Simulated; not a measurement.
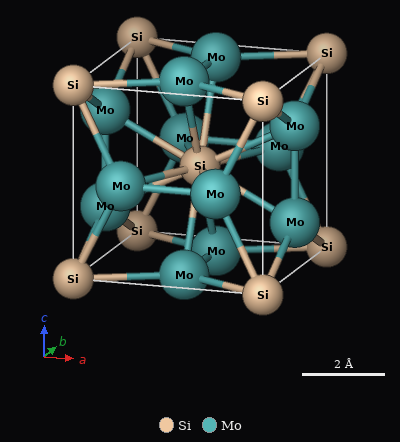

**Figure 1.** The input geometry (ball-and-stick view of the cell of the calculation, seen slightly off an axis). Near neighbours in the crystal (not all of them lie inside the picture): Si has 12 Mo at 2.74 Å; Mo has 2 Mo at 2.45 Å and 4 Si at 2.74 Å.

## Field-gradient calculation, with input and output: Mo$_{3}$Si

Mo$_{3}$Si (8 atoms in the cell), computed with DFT, PBE, plane waves, PAW, no spin polarisation.

The structure derives from an entry of the Crystallography Open Database.

## Log
```
Warning: output.forces, output.stress, relax.cell or npt_langevin: where a Kohn–Sham band that disperses or a degenerate level is filled in part under the method tetrahedron, the forces or the stress that this run publishes need not agree with its energy (scf.occupations.method in the input reference, under Limitations); prefer a smearing scheme for the forces or the stress
Mo: output.efg is read without spin–orbit coupling, which moves field gradients at and beside such atoms by some per cent and up to a factor of two; PAW files take it under magnetization.noncollinear and magnetization.spin_orbit
Engine: dft, x86_64-unknown-linux-gnu
Pseudopotentials: kind: paw
Pseudopotential: Si, paw, valence charge 4, recommended cutoff 420 eV (normal), Si.paw
Pseudopotential: Mo, paw, valence charge 14, recommended cutoff 420 eV (normal), Mo.paw
Functional definition: PBE
  parameter kappa = 0.804
  parameter beta = 0.06672455060314922
  exchange = pbe_x(kappa = kappa, mu = beta*pi^2/3)
  correlation = pbe_c(beta = beta)
Crystal: 8 atoms, lattice volume = 117.146 Å³
Basis set: ecut = 420 eV, 2301 PW (Γ), exchange–correlation on 144×144×144 points (64 copies of the dense FFT grid, shifted against one another)
Bands: 56, of which v1, the nominal top of the filled ones, is band 46 counted from 1 (45 counted from 0)
Symmetry: 48 space group operations
Space group: Pm-3n (ITA 223), of the structure as read, at distance tolerance 4.9e-5 Å
k-points: 56 of 1000
Non-local potential: Si, projectors of the file, l = 0: 2, l = 1: 2, l = 2: 2
Non-local potential: Mo, projectors of the file, l = 0: 3, l = 1: 2, l = 2: 2, l = 3: 1
PAW form: soft (Blöchl's): semilocal exchange-correlation on the pseudo side does not see the compensation charge
PAW one-centre angular grid: Si, 110 points (default); XC on 64 Gauss nodes
PAW one-centre angular grid: Mo, 590 points (default); XC on 64 Gauss nodes
Initial density: superposition of atomic densities (neutral atoms: chi_scale 0, normalization atom), corrected by the library's trained network
Initial wavefunctions: pseudopotential atomic-orbital guess
Functional: x = pbe(κ = 0.804, μ = 0.2195149727645171), c = pbe(β = 0.06672455060314922)
SCF iter   1: F=—  HF=-31010.299967 eV  |F-HF|=—  |Δ(HF+E_count)|=         —  Δρ=4.55e-3  dr2=1.30e-2  ethr=1.77e-3  ⟨swp⟩=6.1  Hψ=10776  notcnv=0  defer=9
preconditioner: auto → Kerker (q_TF=auto, 2.621 Å⁻¹)  [metal: no gap  n_scr=32 (ndim 8)  ℏωp=22.8 eV  f_vac=0.000]
SCF iter   2: F=—  HF=-31010.300222 eV  |F-HF|=—  |Δ(HF+E_count)|=   2.54e-4  Δρ=2.55e-3  dr2=4.12e-3  ethr=1.41e-5  ⟨swp⟩=2.2  Hψ=5025  notcnv=0  defer=149
SCF iter   3: F=—  HF=-31010.299805 eV  |F-HF|=—  |Δ(HF+E_count)|=   4.16e-4  Δρ=3.15e-4  dr2=5.11e-5  ethr=4.48e-6  ⟨swp⟩=2.6  Hψ=5224  notcnv=0  defer=151
SCF iter   4: F=—  HF=-31010.299814 eV  |F-HF|=—  |Δ(HF+E_count)|=   8.37e-6  Δρ=5.98e-5  dr2=3.15e-6  ethr=5.55e-8  ⟨swp⟩=2.2  Hψ=6082  notcnv=0  defer=151
SCF iter   5: F=-31010.299811 eV  HF=-31010.299811 eV  |F-HF|=6.57e-9  |Δ(HF+E_count)|=   3.04e-6  Δρ=1.18e-5  dr2=7.23e-8  ethr=1.09e-10  ⟨swp⟩=5.4  Hψ=14040  notcnv=0
SCF 1 converged in 5 iterations: F = -31010.299811 eV  dr2 = 7.23e-8
  greatest PAW one-centre occupation: 0.998 electrons in one spin orbital (limit 2), on the Mo atom at site 5 (counted from 0), in its partial waves of l = 0
SCF converged after 5 iterations
Stability not checked: this state was not tested for a lower state beside it, because cold or Methfessel-Paxton smearing, or corrected tetrahedra, fill the levels in a way that the test cannot read (fill_not_monotonic; see scf.lower_state_search)
Free energy (F): -31010.299811 eV
Harris-Foulkes:  -31010.299811 eV  (|F-HF|=6.57e-9)
Internal energy: -31010.299525 eV  (E = F + TS)
E sigma→0 (E₀):  -31010.299811 eV
Entropy (-TS):   -0.000286 eV (-0.036 meV/atom)
Fermi energy:    19.697506 eV
--- Per-component energies (eV) ---
  E_band       = -348.650168
  E_kinetic    = 2745.314522
  E_local      = -5527.297482  (includes V_loc(G=0)·N_el)
  E_nonlocal   = 908.438744
  E_hartree    = 1936.485429
  E_xc         = -1218.100599
  E_vxc        = -1476.956455  (∫ρ·V_xc dr)
  E_paw        = -20234.978693  (= ΣΔE_a)
  E_vpaw       = -871.122365  (= ΣTr[D̂ρ^β])
  E_aug_tail   = 0.000337  (compensation charges beyond the density's cutoff)
  E_ewald      = -9620.161782
  E_smearing   = -0.000286  (= −TS)
  E_closure    = -0.000000  (closes the sum)
  Σ components = -31010.299811   (vs F -31010.299811, Δ=0.00e0)
--- Forces (eV/Å), atoms counted from 1 ---
  atom   1  Si    -0.00000000     0.00000000     0.00000000
  atom   2  Si    -0.00000000    -0.00000000     0.00000000
  atom   3  Mo     0.00000000     0.00000000     0.00000000
  atom   4  Mo    -0.00000000     0.00000000     0.00000000
  atom   5  Mo     0.00000000    -0.00000000     0.00000000
  atom   6  Mo     0.00000000     0.00000000     0.00000000
  atom   7  Mo    -0.00000000    -0.00000000    -0.00000000
  atom   8  Mo    -0.00000000    -0.00000000    -0.00000000
  max |Σ_I F_I| component: 3.82e-17 eV/Å
--- Stress (GPa, compression-positive) ---
        2.012538       0.000000       0.000000
       -0.000000       2.012538       0.000000
       -0.000000       0.000000       2.012538
  P = ⅓ Tr σ = 2.0125 GPa (20.125 kbar)
--- PAW observables at the nuclei: V_zz in 10²¹ V/m², potentials from the cell's mean, atoms counted from 1 ---
  atom   1  Si V_zz =    +0.000000   η = 0.0000   by run symmetry: forbidden
            electrostatic potential = -1371.979229 V   contact ρ = 12808.160029 e/Å³
  atom   2  Si V_zz =    -0.000000   η = 0.0000   by run symmetry: forbidden
            electrostatic potential = -1371.979229 V   contact ρ = 12808.160029 e/Å³
  atom   3  Mo V_zz =    +3.903936   η = 0.0000   by run symmetry: allowed   C_q = -2.0767 MHz
            electrostatic potential = -6361.498166 V   contact ρ = 595261.409626 e/Å³
  atom   4  Mo V_zz =    +3.903936   η = 0.0000   by run symmetry: allowed   C_q = -2.0767 MHz
            electrostatic potential = -6361.498166 V   contact ρ = 595261.409626 e/Å³
  atom   5  Mo V_zz =    +3.903936   η = 0.0000   by run symmetry: allowed   C_q = -2.0767 MHz
            electrostatic potential = -6361.498166 V   contact ρ = 595261.409626 e/Å³
  atom   6  Mo V_zz =    +3.903936   η = 0.0000   by run symmetry: allowed   C_q = -2.0767 MHz
            electrostatic potential = -6361.498166 V   contact ρ = 595261.409626 e/Å³
  atom   7  Mo V_zz =    +3.903936   η = 0.0000   by run symmetry: allowed   C_q = -2.0767 MHz
            electrostatic potential = -6361.498166 V   contact ρ = 595261.409626 e/Å³
  atom   8  Mo V_zz =    +3.903936   η = 0.0000   by run symmetry: allowed   C_q = -2.0767 MHz
            electrostatic potential = -6361.498166 V   contact ρ = 595261.409626 e/Å³
--- Band table (eV; the first three rows and the last of 56) ---
  k-point 0: bands = ["-41.5877", "-41.4735", "-41.4735", "-41.1462", "-41.1462", "-41.1462", "-16.8046", "-16.8046", "-16.6027", "-15.8275", "-15.8275", "-15.8275", "-15.3348", "-15.3348", "-15.3348", "-15.3070", "-15.3070", "-15.3070", "-15.1802", "-15.1802", "-15.1802", "-14.4223", "-14.4223", "-14.4223", "9.1708", "10.7767", "14.3395", "14.3395", "14.3395", "14.7784", "14.7784", "14.7784", "15.0635", "15.0635", "15.5230", "16.6859", "16.6859", "16.6859", "16.7191", "17.5283", "17.5283", "17.5283", "18.1271", "18.1271", "20.9297", "20.9297", "20.9297", "21.7328", "22.0408", "22.0408", "22.3205", "22.3205", "22.3205", "22.3974", "22.3974", "22.3974"]
  k-point 1: bands = ["-41.5831", "-41.4756", "-41.4676", "-41.1552", "-41.1462", "-41.1462", "-16.8027", "-16.7752", "-16.5862", "-15.8258", "-15.8258", "-15.8127", "-15.3609", "-15.3609", "-15.3310", "-15.3188", "-15.2780", "-15.2780", "-15.1848", "-15.1848", "-15.1840", "-14.4851", "-14.4225", "-14.4225", "9.2365", "10.7533", "14.3717", "14.3717", "14.4695", "14.5313", "14.8203", "14.8203", "15.0231", "15.2925", "15.6091", "16.4960", "16.6027", "16.6027", "16.7475", "17.5232", "17.6159", "17.6159", "18.1723", "18.1885", "20.7865", "20.8642", "20.8642", "21.8379", "21.8703", "21.9260", "22.2272", "22.2272", "22.2404", "22.3363", "22.3363", "22.4769"]
  k-point 2: bands = ["-41.5707", "-41.4818", "-41.4494", "-41.1813", "-41.1462", "-41.1462", "-16.7971", "-16.7333", "-16.4927", "-15.8216", "-15.8216", "-15.7707", "-15.3896", "-15.3896", "-15.3532", "-15.3202", "-15.2420", "-15.2420", "-15.1966", "-15.1966", "-15.1951", "-14.6651", "-14.4229", "-14.4229", "9.4233", "10.6925", "14.1508", "14.4619", "14.4619", "14.7364", "14.9250", "14.9250", "14.9533", "15.6307", "15.8877", "16.1429", "16.4748", "16.4748", "16.8292", "17.5030", "17.7331", "17.7331", "18.2354", "18.3193", "20.3034", "20.7122", "20.7122", "21.5556", "21.7068", "21.8129", "21.9610", "21.9610", "22.2526", "22.2526", "22.4124", "22.4882"]
  k-point 55: bands = ["-41.3322", "-41.3322", "-41.3322", "-41.3322", "-41.3322", "-41.3322", "-15.7341", "-15.7341", "-15.7165", "-15.7165", "-15.7165", "-15.7165", "-15.7165", "-15.7165", "-15.3352", "-15.3352", "-15.3352", "-15.3352", "-15.3352", "-15.3352", "-15.2597", "-15.2597", "-15.2597", "-15.2597", "11.0868", "11.0868", "14.9124", "14.9124", "14.9124", "14.9124", "14.9124", "14.9124", "16.5563", "16.5563", "16.5563", "16.5563", "16.5563", "16.5563", "17.9449", "17.9449", "17.9449", "17.9449", "18.4868", "18.4868", "18.4868", "18.4868", "18.4868", "18.4868", "20.9465", "20.9465", "20.9465", "20.9465", "20.9465", "20.9465", "21.9192", "21.9192"]
--- Löwdin populations: 8 sites ---
  site symbol       q [e]
     0     Si      4.0931
     1     Si      4.0931
     2     Mo     13.8768
     3     Mo     13.8768
     4     Mo     13.8768
     5     Mo     13.8768
     6     Mo     13.8768
     7     Mo     13.8768
  spilling = 0.006014 (of n_electrons = 92.000000)
```

## File populations.tsv
```
# site	symbol	l	j	q
# orbitals = lowdin
# n_electrons = 92.000000
# spilling = 0.006014
0	Si	0_3S	-	1.161191
0	Si	1_3P	-	2.931908
1	Si	0_3S	-	1.161191
1	Si	1_3P	-	2.931908
2	Mo	0_4S	-	1.937950
2	Mo	0_5S	-	0.568513
2	Mo	1_4P	-	5.980548
2	Mo	2_4D	-	5.389741
3	Mo	0_4S	-	1.937950
3	Mo	0_5S	-	0.568513
3	Mo	1_4P	-	5.980548
3	Mo	2_4D	-	5.389741
4	Mo	0_4S	-	1.937950
4	Mo	0_5S	-	0.568513
4	Mo	1_4P	-	5.980548
4	Mo	2_4D	-	5.389741
5	Mo	0_4S	-	1.937950
5	Mo	0_5S	-	0.568513
5	Mo	1_4P	-	5.980548
5	Mo	2_4D	-	5.389741
6	Mo	0_4S	-	1.937950
6	Mo	0_5S	-	0.568513
6	Mo	1_4P	-	5.980548
6	Mo	2_4D	-	5.389741
7	Mo	0_4S	-	1.937950
7	Mo	0_5S	-	0.568513
7	Mo	1_4P	-	5.980548
7	Mo	2_4D	-	5.389741
```

This output came from the following input.

## Input
```yaml
crystal:
  lattice:
    - [4.893, 0.0, 0.0]
    - [0.0, 4.893, 0.0]
    - [0.0, 0.0, 4.893]
  atoms:
    - { symbol: Si, position: [0.0, 0.0, 0.0] }
    - { symbol: Si, position: [0.5, 0.5, 0.5] }
    - { symbol: Mo, position: [0.25, 0.0, 0.5] }
    - { symbol: Mo, position: [0.5, 0.75, 0.0] }
    - { symbol: Mo, position: [0.75, 0.0, 0.5] }
    - { symbol: Mo, position: [0.5, 0.25, 0.0] }
    - { symbol: Mo, position: [0.0, 0.5, 0.75] }
    - { symbol: Mo, position: [0.0, 0.5, 0.25] }
kpoints:
  mp_grid: { grid: [10, 10, 10] }
scf:
  occupations: { method: tetrahedron }
hamiltonian:
  xc: pbe
  pseudopotentials: { kind: paw }
output:
  forces: true
  stress: true
  populations: true
  efg: { quadrupole_moments_barn: { Mo: -0.022 }, contact_densities: true }
basis:
  xc_grid: 4
```

Command:
```bash
dft run input.yaml --threads 1 --pin off --max-ram 3072MiB --backend cpu --events-out ev --progress --plain --runs-dir out
```

## Results in brief

| quantity | value |
| --- | --- |
| outcome | converged |
| space group (tolerance 0.01 Å) | Pm-3n (223) |
| electrons treated | 92 |
| free energy | −31010.2998 eV |
| Fermi energy | 19.698 eV |
| pressure | 2.01 GPa |
| field gradient V_zz (10²¹ V/m²) | Si 0.0000, Si 0.0000, Mo 3.90, Mo 3.90, Mo 3.90, Mo 3.90, Mo 3.90, Mo 3.90 |
| largest force (length of the vector) | under 0.001 eV/Å |
| hardware | 1 thread of Intel Xeon (Granite Rapids), 64 GiB of memory available, shared host |
| wall time | 11 s |
| peak memory | 0.67 GiB |

## Notes

Settings chosen away from the usual ones: basis.xc_grid = 4, scf.occupations.width = null, scf.occupations.method = "tetrahedron". The program warns: the field gradients leave out spin–orbit coupling; forces and stress from tetrahedron occupations may miss the slope of the energy.
